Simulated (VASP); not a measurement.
# Mg on the Ga site in GaN, part 7 of 9

Wanted: what Mg on the Ga site costs in GaN and how the lattice relaxes round it. The start is a cell from a database of measured crystal structures.

VASP 6.6.1, plane waves and PAW; the level of theory is named at each step.

So far. Step 7 (Relaxing the atoms): The run ended after 5 ionic steps, 0.020 eV below its first step, once the forces on the free atoms met EDIFFG = -0.03. Step 7 (Relaxing the atoms): Energy at zero smearing: -17.01643 eV.

The database entry behind the starting cell differs from later determinations by our own check (about 0.3 % short, ideal inner coordinate), so it need not match the best structure at ambient conditions.

## (8) The defect cell, spin collinear, charge 0

This step: PBEsol, spin-polarised, with small moments to start from; plane waves and PAW (Mg, Ga, N) (VASP 6.6.1).

System of this step: MgGa149N150. The cell holds 300 atoms: 1 Mg, 149 Ga and 150 N. Its edges and angles: a = 16.087 Å, b = 16.087 Å, c = 15.705 Å, α = 90.0°, β = 90.0°, γ = 120.0°. It derives from GaN. Nearest the centre at fractional (0.133, 0.067, 0.166): Mg1 at 0.02 Å, N226 at 1.94 Å, N238 at 1.94 Å, N241 at 1.98 Å, N151 at 2.00 Å, Ga76 at 3.19 Å, Ga78 at 3.20 Å, Ga19 at 3.21 Å.

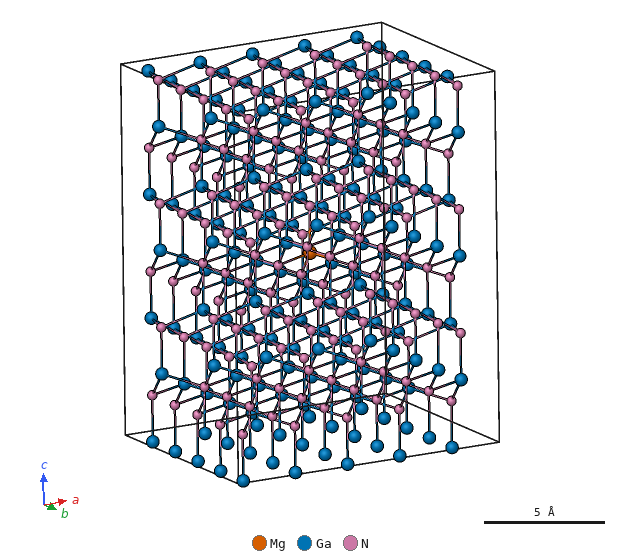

The cell of this step (magnesium orange, gallium blue, nitrogen pink). Some periodic images of atoms are drawn too.

Atoms within 3.3 Å of the defect's centre start slightly displaced, with symmetry off, so that a distortion can develop. The atoms relax at the host's fixed cell.

File INCAR:

```
SYSTEM = MgGa149N150
PREC = Normal
ENCUT = 400
EDIFF = 1E-05
NELM = 120
ISMEAR = 0
SIGMA = 0.05
LREAL = Auto
ALGO = Fast
GGA = PS
NBANDS = 809
ISPIN = 2
MAGMOM = 0.6 0 0 0 0 0 0 0 0 0 0 0 0 0 0 0 0 0 0 0 0 0 0 0 0 0 0 0 0 0 0 0 0 0 0 0 0 0 0 0 0 0 0 0 0 0 0 0 0 0 0 0 0 0 0 0 0 0 0 0 0 0 0 0 0 0 0 0 0 0 0 0 0 0 0 0 0 0 0 0 0 0 0 0 0 0 0 0 0 0 0 0 0 0 0 0 0 0 0 0 0 0 0 0 0 0 0 0 0 0 0 0 0 0 0 0 0 0 0 0 0 0 0 0 0 0 0 0 0 0 0 0 0 0 0 0 0 0 0 0 0 0 0 0 0 0 0 0 0 0 0 0 0 0 0 0 0 0 0 0 0 0 0 0 0 0 0 0 0 0 0 0 0 0 0 0 0 0 0 0 0 0 0 0 0 0 0 0 0 0 0 0 0 0 0 0 0 0 0 0 0 0 0 0 0 0 0 0 0 0 0 0 0 0 0 0 0 0 0 0 0 0 0 0 0 0.6 0 0 0 0 0 0 0 0 0 0 0 0.6 0 0 0.6 0 0 0 0 0 0 0 0 0 0 0 0 0 0 0 0 0 0 0 0 0 0 0 0 0 0 0 0 0 0 0 0 0 0 0 0 0 0 0 0 0 0 0 0 0 0 0 0 0 0 0 0 0 0 0 0 0 0 0
LORBIT = 11
LWAVE = True
LCHARG = .TRUE.
IBRION = 2
NSW = 50
ISIF = 2
EDIFFG = -0.03
POTIM = 0.4
MAXMIX = 40
ISYM = 0
```

File POSCAR:

```
MgGa149N150
1.0
   16.0871837305      0.0000000000      0.0000000000
   -8.0435918650     13.9319097855      0.0000000000
    0.0000000000      0.0000000000     15.7045823292
Mg Ga N
1 149 150
Direct
    0.1334255700      0.0663822000      0.1676114600
    0.1333333300      0.0666666700      0.4997214100
[... 1 atom line left out ...]
    0.1303024700      0.2653245500      0.1664670200
[... 8 atom lines left out ...]
    0.1319745000      0.8663875700      0.1678856800
[... 2 atom lines left out ...]
    0.3343177200      0.0698062700      0.1701327000
[... 2 atom lines left out ...]
    0.3313561600      0.2675174900      0.1672092300
[... 41 atom lines left out ...]
    0.9318291200      0.0644210400      0.1675593100
[... 11 atom lines left out ...]
    0.9327156600      0.8654582200      0.1647306900
[... 2 atom lines left out ...]
    0.0702829300      0.1354918300      0.3327637300
[... 1 atom line left out ...]
    0.0652162200      0.1359268000      0.0027600800
[... 9 atom lines left out ...]
    0.0646742100      0.9310382300      0.3323935600
[... 1 atom line left out ...]
    0.0647951400      0.9302831600      0.9981408500
    0.2729268700      0.1355754700      0.3315620100
[... 1 atom line left out ...]
    0.2659300000      0.1317304800      0.9972637000
    0.2666666700      0.3333333300      0.3330547400
[... 1 atom line left out ...]
    0.2666666700      0.3333333300      0.9997214100
[... 6 atom lines left out ...]
    0.2666666700      0.9333333300      0.3330547400
[... 1 atom line left out ...]
    0.2666666700      0.9333333300      0.9997214100
[... 42 atom lines left out ...]
    0.8666666700      0.9333333300      0.3330547400
[... 1 atom line left out ...]
    0.8666666700      0.9333333300      0.9997214100
    0.1343546100      0.0675842100      0.2935579900
[... 1 atom line left out ...]
    0.1329327300      0.0691913400      0.9584504600
    0.1333333300      0.2666666700      0.2919452600
[... 1 atom line left out ...]
    0.1333333300      0.2666666700      0.9586119200
[... 6 atom lines left out ...]
    0.1333333300      0.8666666700      0.2919452600
[... 1 atom line left out ...]
    0.1333333300      0.8666666700      0.9586119200
    0.3333333300      0.0666666700      0.2919452600
[... 1 atom line left out ...]
    0.3333333300      0.0666666700      0.9586119200
    0.3333333300      0.2666666700      0.2919452600
[... 1 atom line left out ...]
    0.3333333300      0.2666666700      0.9586119200
[... 39 atom lines left out ...]
    0.9333333300      0.0666666700      0.2919452600
[... 1 atom line left out ...]
    0.9333333300      0.0666666700      0.9586119200
[... 9 atom lines left out ...]
    0.9333333300      0.8666666700      0.2919452600
[... 1 atom line left out ...]
    0.9333333300      0.8666666700      0.9586119200
    0.0695917200      0.1339647200      0.1254817400
    0.0666666700      0.1333333300      0.4586119200
[... 1 atom line left out ...]
    0.0666666700      0.3333333300      0.1252785900
[... 8 atom lines left out ...]
    0.0673212100      0.9360294800      0.1234703100
    0.0666666700      0.9333333300      0.4586119200
[... 1 atom line left out ...]
    0.2678572900      0.1340708800      0.1261839600
    0.2666666700      0.1333333300      0.4586119200
[... 1 atom line left out ...]
    0.2666666700      0.3333333300      0.1252785900
[... 8 atom lines left out ...]
    0.2666666700      0.9333333300      0.1252785900
[... 32 atom lines left out ...]
    0.8666666700      0.1333333300      0.1252785900
[... 8 atom lines left out ...]
    0.8666666700      0.7333333300      0.1252785900
[... 2 atom lines left out ...]
    0.8666666700      0.9333333300      0.1252785900
[... 1 atom line left out ...]
    0.8666666700      0.9333333300      0.7919452600
```

File KPOINTS:

```
Automatic mesh
0
Gamma
1 1 1
0 0 0
```

PAW data sets: Mg, Ga and N (PBE family, release 64).

Run with:

```
$ export OMP_NUM_THREADS=5
$ mpirun -np 1 vasp_gam
```

The program printed:

```text
[banner, memory and clock lines left out]
running    1 mpi-ranks, on    1 nodes
 distrk:  each k-point on    1 cores,    1 groups
 distr:  one band on    1 cores,    1 groups
 Offloading initialized ...    1 GPUs detected
 POSCAR found type information on POSCAR MgGaN
 POSCAR found :  3 types and     300 ions
 [... a notice as in an earlier step ...]

 LDA part: xc-table for (Slater+PW92), standard interpolation
 POSCAR, INCAR and KPOINTS ok, starting setup
 FFT: planning ... GRIDC
 FFT: planning ... GRID_SOFT
 FFT: planning ... GRID
 WAVECAR not read
 entering main loop
       N       E                     dE             d eps       ncg     rms          rms(c)
DAV:   1     0.807601607147E+04    0.80760E+04   -0.53679E+05  3260   0.115E+03
DAV:   2    -0.125768385161E+04   -0.93337E+04   -0.87992E+04  4022   0.281E+02
DAV:   3    -0.220129590595E+04   -0.94361E+03   -0.92891E+03  3976   0.927E+01
DAV:   4    -0.223082402947E+04   -0.29528E+02   -0.29323E+02  4240   0.168E+01
DAV:   5    -0.223154049670E+04   -0.71647E+00   -0.71497E+00  4160   0.242E+00    0.107E+02
RMM:   6    -0.195332643282E+04    0.27821E+03   -0.10147E+03  3236   0.250E+01    0.446E+01
RMM:   7    -0.196013246867E+04   -0.68060E+01   -0.18967E+02  3236   0.110E+01    0.255E+01
RMM:   8    -0.195576233344E+04    0.43701E+01   -0.16807E+01  3236   0.402E+00    0.544E+00
RMM:   9    -0.195573008177E+04    0.32252E-01   -0.39694E+00  3482   0.151E+00    0.264E+00
RMM:  10    -0.195568450025E+04    0.45582E-01   -0.98887E-01  3543   0.727E-01    0.155E+00
RMM:  11    -0.195570024195E+04   -0.15742E-01   -0.15882E-01  3667   0.283E-01    0.109E+00
RMM:  12    -0.195570766508E+04   -0.74231E-02   -0.26505E-02  3266   0.136E-01    0.572E-01
RMM:  13    -0.195570879638E+04   -0.11313E-02   -0.11772E-02  3249   0.942E-02    0.239E-01
RMM:  14    -0.195570852501E+04    0.27138E-03   -0.50144E-03  3330   0.535E-02    0.113E-01
RMM:  15    -0.195570869126E+04   -0.16626E-03   -0.19607E-03  3643   0.320E-02    0.843E-02
RMM:  16    -0.195570881090E+04   -0.11964E-03   -0.30801E-04  3193   0.150E-02    0.544E-02
RMM:  17    -0.195570889522E+04   -0.84320E-04   -0.16731E-04  3030   0.100E-02    0.451E-02
RMM:  18    -0.195570897560E+04   -0.80380E-04   -0.13932E-04  2860   0.853E-03    0.405E-02
RMM:  19    -0.195570905716E+04   -0.81559E-04   -0.16237E-04  2843   0.832E-03    0.403E-02
RMM:  20    -0.195570913288E+04   -0.75720E-04   -0.17816E-04  3090   0.881E-03    0.352E-02
RMM:  21    -0.195570914172E+04   -0.88323E-05   -0.25955E-03  4721   0.326E-02    0.499E-02
RMM:  22    -0.195570924031E+04   -0.98592E-04   -0.30029E-04  3311   0.126E-02    0.127E-02
RMM:  23    -0.195570924948E+04   -0.91678E-05   -0.33781E-05  2309   0.439E-03
   1 F= -.19557092E+04 E0= -.19556870E+04  d E =-.195571E+04  mag=    -0.5282
 curvature:   0.00 expect dE= 0.000E+00 dE for cont linesearch  0.000E+00
 trial: gam= 0.00000 g(F)=  0.149E+01 g(S)=  0.000E+00 ort = 0.000E+00 (trialstep = 0.100E+01)
 search vector abs. value=  0.149E+01
 bond charge predicted
       N       E                     dE             d eps       ncg     rms          rms(c)
DAV:   1    -0.195626677254E+04   -0.55753E+00   -0.11347E+02  3464   0.106E+01    0.238E+00
RMM:   2    -0.195639218941E+04   -0.12542E+00   -0.20506E+00  3236   0.135E+00    0.122E+00
RMM:   3    -0.195636829624E+04    0.23893E-01   -0.26188E-01  3276   0.467E-01    0.681E-01
RMM:   4    -0.195635227540E+04    0.16021E-01   -0.10923E-01  3236   0.267E-01    0.751E-01
RMM:   5    -0.195635359098E+04   -0.13156E-02   -0.17015E-01  3295   0.285E-01    0.153E+00
RMM:   6    -0.195634171493E+04    0.11876E-01   -0.19496E-02  3466   0.115E-01    0.120E+00
RMM:   7    -0.195636240843E+04   -0.20693E-01   -0.61523E-02  3349   0.154E-01    0.214E-01
RMM:   8    -0.195636408567E+04   -0.16772E-02   -0.71755E-03  3411   0.653E-02    0.202E-01
RMM:   9    -0.195636338663E+04    0.69903E-03   -0.27388E-03  3280   0.403E-02    0.208E-01
RMM:  10    -0.195636290240E+04    0.48423E-03   -0.14549E-03  3249   0.261E-02    0.904E-02
RMM:  11    -0.195636287648E+04    0.25929E-04   -0.45224E-04  3131   0.130E-02    0.526E-02
RMM:  12    -0.195636284713E+04    0.29341E-04   -0.10195E-04  2926   0.697E-03    0.453E-02
RMM:  13    -0.195636280734E+04    0.39798E-04   -0.37370E-05  2416   0.427E-03    0.314E-02
RMM:  14    -0.195636278296E+04    0.24379E-04   -0.39694E-05  2397   0.346E-03    0.179E-02
RMM:  15    -0.195636277654E+04    0.64188E-05   -0.13271E-05  2068   0.255E-03
   2 F= -.19563628E+04 E0= -.19563375E+04  d E =-.653527E+00  mag=    -0.0052
[... from here on, the cycles between the ionic steps are left out ...]
   3 F= -.19563755E+04 E0= -.19563503E+04  d E =-.666295E+00  mag=    -0.0033
   4 F= -.19564302E+04 E0= -.19564048E+04  d E =-.546060E-01  mag=     0.0172
   5 F= -.19564307E+04 E0= -.19564053E+04  d E =-.551834E-01  mag=     0.0028
   6 F= -.19564475E+04 E0= -.19564222E+04  d E =-.168048E-01  mag=     0.0127
   7 F= -.19564495E+04 E0= -.19564242E+04  d E =-.188021E-01  mag=     0.0054
   8 F= -.19564564E+04 E0= -.19564311E+04  d E =-.687959E-02  mag=    -0.0104
   9 F= -.19564564E+04 E0= -.19564311E+04  d E =-.688185E-02  mag=    -0.0054
  10 F= -.19564592E+04 E0= -.19564339E+04  d E =-.282562E-02  mag=    -0.0067
  11 F= -.19564592E+04 E0= -.19564339E+04  d E =-.281928E-02  mag=    -0.0022
  12 F= -.19564602E+04 E0= -.19564349E+04  d E =-.951183E-03  mag=     0.0014
  13 F= -.19564603E+04 E0= -.19564350E+04  d E =-.102129E-02  mag=     0.0015
  14 F= -.19564606E+04 E0= -.19564353E+04  d E =-.308595E-03  mag=     0.0007
  15 F= -.19564607E+04 E0= -.19564355E+04  d E =-.481431E-03  mag=     0.0005
  16 F= -.19564610E+04 E0= -.19564358E+04  d E =-.279811E-03  mag=    -0.0015
  17 F= -.19564611E+04 E0= -.19564359E+04  d E =-.415480E-03  mag=    -0.0008
  18 F= -.19564612E+04 E0= -.19564360E+04  d E =-.652130E-04  mag=    -0.0019
  19 F= -.19564614E+04 E0= -.19564361E+04  d E =-.228134E-03  mag=    -0.0017
  20 F= -.19564614E+04 E0= -.19564362E+04  d E =-.627603E-04  mag=    -0.0017
  21 F= -.19564616E+04 E0= -.19564363E+04  d E =-.185769E-03  mag=    -0.0008
  22 F= -.19564616E+04 E0= -.19564363E+04  d E =0.893217E-05  mag=    -0.0001
  23 F= -.19564617E+04 E0= -.19564364E+04  d E =-.115776E-03  mag=     0.0000
  24 F= -.19564617E+04 E0= -.19564365E+04  d E =-.313289E-04  mag=     0.0008
  25 F= -.19564618E+04 E0= -.19564365E+04  d E =-.933544E-04  mag=     0.0005
  26 F= -.19564618E+04 E0= -.19564366E+04  d E =-.295509E-04  mag=     0.0007
  27 F= -.19564618E+04 E0= -.19564366E+04  d E =-.593174E-04  mag=     0.0006
  28 F= -.19564618E+04 E0= -.19564366E+04  d E =-.990762E-05  mag=     0.0005
  29 F= -.19564619E+04 E0= -.19564366E+04  d E =-.425682E-04  mag=     0.0006
  30 F= -.19564619E+04 E0= -.19564366E+04  d E =-.124722E-04  mag=     0.0006
  31 F= -.19564619E+04 E0= -.19564367E+04  d E =-.396668E-04  mag=     0.0008
 curvature:  -0.34 expect dE=-0.184E-03 dE for cont linesearch -0.136E-05
 trial: gam= 0.76902 g(F)=  0.539E-03 g(S)=  0.000E+00 ort =-0.868E-04 (trialstep = 0.301E+00)
 search vector abs. value=  0.152E-02
 bond charge predicted
       N       E                     dE             d eps       ncg     rms          rms(c)
DAV:   1    -0.195646193649E+04   -0.24648E-04   -0.80699E-03  3286   0.104E-01    0.168E-02
RMM:   2    -0.195646194427E+04   -0.77858E-05   -0.12181E-04  3232   0.113E-02    0.939E-03
RMM:   3    -0.195646194581E+04   -0.15371E-05   -0.17636E-05  2126   0.404E-03
  32 F= -.19564619E+04 E0= -.19564367E+04  d E =-.321952E-04  mag=     0.0008
 trial-energy change:   -0.000032  1 .order   -0.000049   -0.000142    0.000043
 step:   0.2306(harm=  0.2306)  dis= 0.00021  next Energy= -1956.461968 (dE=-0.544E-04)
 reached required accuracy - stopping structural energy minimisation
 writing wavefunctions
```

Wall time 38 min (1 × NVIDIA H100 80GB HBM3, 81559 MiB with 1 MPI rank of AMD EPYC 7R13 (Zen 3), card shared with another run, shared host); peak memory 3.4 GiB.

OUTCAR, selected parts (step 8):

```text
   k-points           NKPTS =      1   k-points in BZ     NKDIM =      1   number of bands    NBANDS=    809

   NELECT =    1199.0000    total number of electrons

 E-fermi :   2.6899

 spin component 1
 k-point     1 :       0.0000    0.0000    0.0000
  band No.  band energies     occupation
    ...
    597       2.4507      1.00000
    598       2.6359      0.93656
    599       2.6622      0.78389
    600       2.6627      0.77956
    601       4.3949      0.00000
    602       6.0850      0.00000
    603       6.0984      0.00000
    604       6.2729      0.00000
    605       6.2830      0.00000
    606       6.2833      0.00000
    ...

 spin component 2
 k-point     1 :       0.0000    0.0000    0.0000
  band No.  band energies     occupation
    ...
    596       2.4504      1.00000
    597       2.4507      1.00000
    598       2.6359      0.93656
    599       2.6622      0.78388
    600       2.6627      0.77956
    601       4.3949      0.00000
    602       6.0850      0.00000
    603       6.0984      0.00000
    604       6.2729      0.00000
    605       6.2830      0.00000
    ...

  Total      -58.9675251    -59.5701747    -62.7350021     -0.4866084      0.0296509      0.0416825
  in kB      -26.8414774    -27.1157980    -28.5563985     -0.2214997      0.0134968      0.0189735
  external PRESSURE =     -27.5045580 kB  Pullay stress =       0.0000000 kB

 POSITION                                       TOTAL-FORCE (eV/Angst)
 -----------------------------------------------------------------------------------
      1.60929      0.92922      2.59907        -0.001647      0.001356     -0.002906
      1.61154      0.92926      7.83144        -0.001683      0.001618     -0.000949
      1.60764      0.92972     13.08958         0.000874     -0.001329     -0.005983
     -0.00938      3.70672      2.60770        -0.000888     -0.006166      0.003727
     -0.00016      3.71537      7.84927         0.000294     -0.001043     -0.000254
     -0.00006      3.71628     13.07951         0.000954     -0.002414     -0.005596
     -1.61024      6.50762      2.61385         0.001256      0.001111     -0.001414
     -1.60870      6.50156      7.84897        -0.003343     -0.001122      0.007177
     -1.60869      6.50159     13.08309        -0.009275     -0.005142     -0.001385
     -3.21410      9.28640      2.61305        -0.000209     -0.001033      0.001738
     -3.21732      9.28800      7.84908        -0.007261     -0.003108     -0.001362
     -3.21783      9.28862     13.08206        -0.000792     -0.003219      0.002557
     -4.83863     12.07352      2.60673         0.000415     -0.002578      0.001770
     -4.82569     12.07374      7.84946        -0.003928      0.001256      0.001444
     -4.82597     12.07563     13.07919         0.001693      0.000676      0.001823
      4.82236      0.94279      2.60677        -0.002301      0.001219     -0.001804
      4.82896      0.93008      7.85042        -0.002831      0.000180     -0.002517
      4.82575      0.92828     13.07953         0.000620     -0.001670      0.003245
      3.22486      3.70684      2.60787        -0.000044      0.001726     -0.000424
      3.21937      3.71658      7.85090        -0.001670      0.001116     -0.002653
      3.21597      3.71624     13.07922        -0.002117      0.004639      0.003432
      1.60752      6.49773      2.61253         0.002039      0.000327     -0.000546
      1.60890      6.50072      7.84779        -0.000282      0.000261      0.000667
      1.60874      6.50147     13.08307        -0.004395      0.003540      0.008801
[...]
-----------------------------------------------------------------------------------
    total drift:                                0.093372     -0.084726     -0.009700

  FREE ENERGIE OF THE ION-ELECTRON SYSTEM (eV)
  ---------------------------------------------------
  free  energy   TOTEN  =     -1956.4619458084 eV

  energy  without entropy=    -1956.4114633412  energy(sigma->0) =    -1956.43670457

 magnetization (x)
# of ion       s       p       d       tot
------------------------------------------
    1        0.000   0.000   0.000   0.000
    2        0.000   0.000   0.000   0.000
    3        0.000   0.000   0.000   0.000
    4        0.000   0.000   0.000   0.000
    5        0.000   0.000   0.000   0.000
    6        0.000   0.000   0.000   0.000
    7        0.000   0.000   0.000   0.000
    8       -0.000  -0.000  -0.000  -0.000
    9        0.000   0.000   0.000   0.000
   10        0.000   0.000   0.000   0.000
   11       -0.000  -0.000   0.000  -0.000
   12        0.000   0.000  -0.000   0.000
   13        0.000   0.000   0.000   0.000
   14        0.000   0.000   0.000   0.000
   15        0.000   0.000   0.000   0.000
   16        0.000   0.000   0.000   0.000
   17        0.000   0.000   0.000   0.000
   18        0.000   0.000   0.000   0.000
   19        0.000   0.000   0.000   0.000
   20        0.000   0.000   0.000   0.000
   21        0.000   0.000   0.000   0.000
   22        0.000   0.000   0.000   0.000
   23       -0.000   0.000   0.000   0.000
[...]
--------------------------------------------------
tot         -0.000  -0.000   0.000  -0.000

[... 5 parts as in an earlier step ...]

[... 4 further parts left out ...]
```

Step by step (22 of 32):

```
step  energy less that of the first step (eV)  largest force (eV/Å)
   1                                   0.0000                2.1512
   2                                  -0.6535                0.5735
   4                                  -0.7209                0.2301
   5                                  -0.7215                0.2483
   7                                  -0.7403                0.0969
   8                                  -0.7472                0.0805
  10                                  -0.7500                0.0638
  11                                  -0.7500                0.0631
  13                                  -0.7510                0.0477
  14                                  -0.7513                0.0481
  16                                  -0.7518                0.0444
  17                                  -0.7519                0.0363
  19                                  -0.7521                0.0399
  20                                  -0.7522                0.0441
  22                                  -0.7523                0.0382
  23                                  -0.7524                0.0303
  25                                  -0.7525                0.0370
  26                                  -0.7526                0.0378
  28                                  -0.7526                0.0377
  29                                  -0.7526                0.0339
  31                                  -0.7527                0.0341
  32                                  -0.7527                0.0293
```

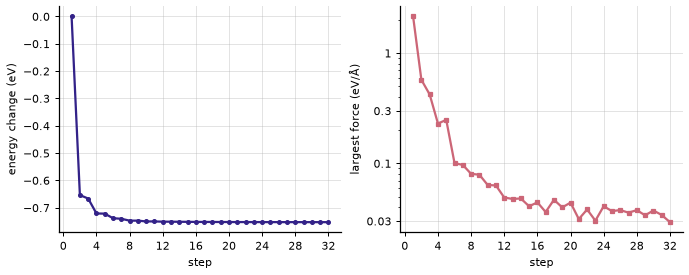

Energy and largest force along the relaxation.

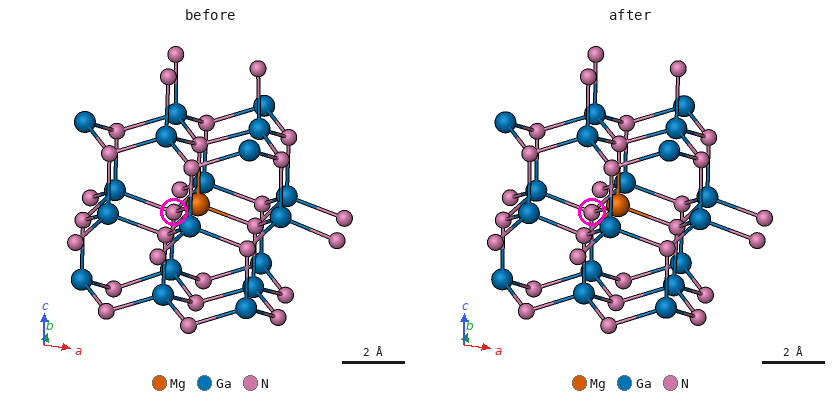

Before and after: the atoms that start within 5 Å of the centre. N226, which moves most, is ringed if it is among them.

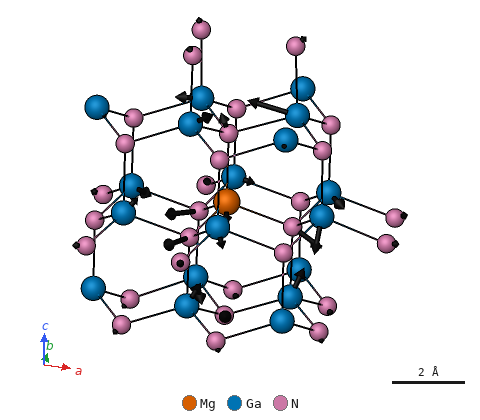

Displacements in the relaxation near the centre, exaggerated; the longest in the cell stands for 0.11 Å.

The atoms that moved most (Å):

```
atom      dx      dy      dz  length
N226  -0.105   0.028  -0.029   0.112
N238   0.011  -0.110   0.002   0.111
Ga91  -0.094  -0.037   0.024   0.104
Ga16   0.006  -0.030  -0.065   0.072
N241   0.050   0.028  -0.041   0.070
Ga78   0.034  -0.030  -0.039   0.060
Ga93   0.008   0.030   0.047   0.056
Ga19   0.046  -0.020  -0.018   0.053
```

Numbers from this step:

| Quantity | Value |
| --- | --- |
| electronic cycles | 154 |
| electrons | 1199 |
| free energy (TOTEN) | -1956.4619 eV |
| energy at zero smearing | -1956.4367 eV |
| Fermi energy | 2.690 eV |

The spin moment in the PAW sphere vanishes on all atoms.

[end of part 7 of 9]

[Lines on the potential files, build, host, timing and source positions are cut from VASP's logs without a mark.]

[Logs are printed without paths, hosts, clocks, repeated set-up lines and the standing remarks that a program may print on its own settings, such as how far it seeks lower states.]

[Hosts, paths, dates, database ids (printed as entryN), source tags and the programs' standing remarks are cut or masked in the printed files.]

[Runs that stopped without an error message from VASP are left out.]

[In band tables of VASP the shares of atoms and orbitals are scaled to a sum of 1 inside the atoms' spheres.]
